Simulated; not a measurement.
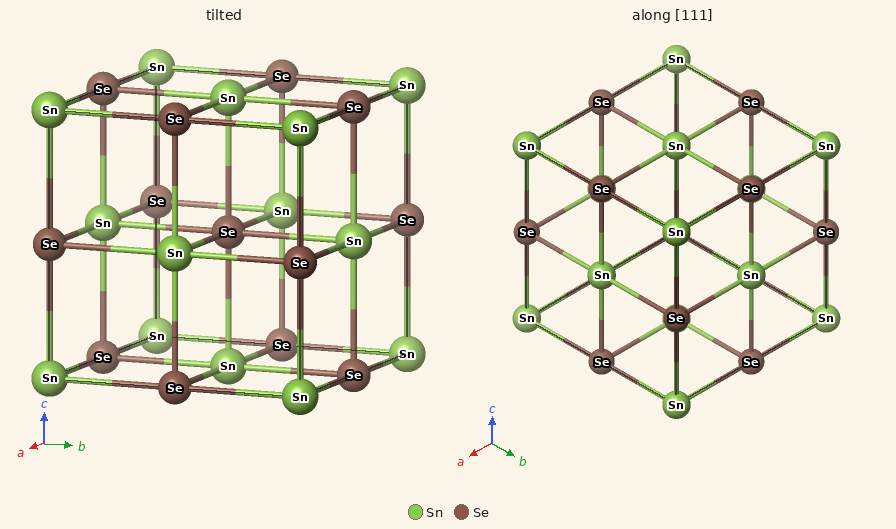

Shown here is a ball-and-stick view of the crystal, taken slightly off an axis and along [111]. The lines enclose the conventional unit cell; boundary atoms appear with their images.

- Chemical formula SnSe.
- The lattice is face-centred cubic and the space group Fm-3m (No. 225).
- Structure type: rock salt (NaCl type).
- Atoms per cell: 8 (4 Sn, 4 Se).
- Sn is linked to six Se in an octahedral arrangement. Each Se has six Sn in an octahedral arrangement.
- The bonds build a three-dimensional framework.

The starting point was a structure as deposited in the Crystallography Open Database. The cell was then strained or its atoms displaced on purpose. It was set up as input for a calculation with the program.

The LDA phonon run behind this lasted 78 s of wall time on one thread of Intel Xeon 6975P-C (Granite Rapids), with a peak memory of 1.6 GiB. The host was shared with other jobs. The program was a development build.
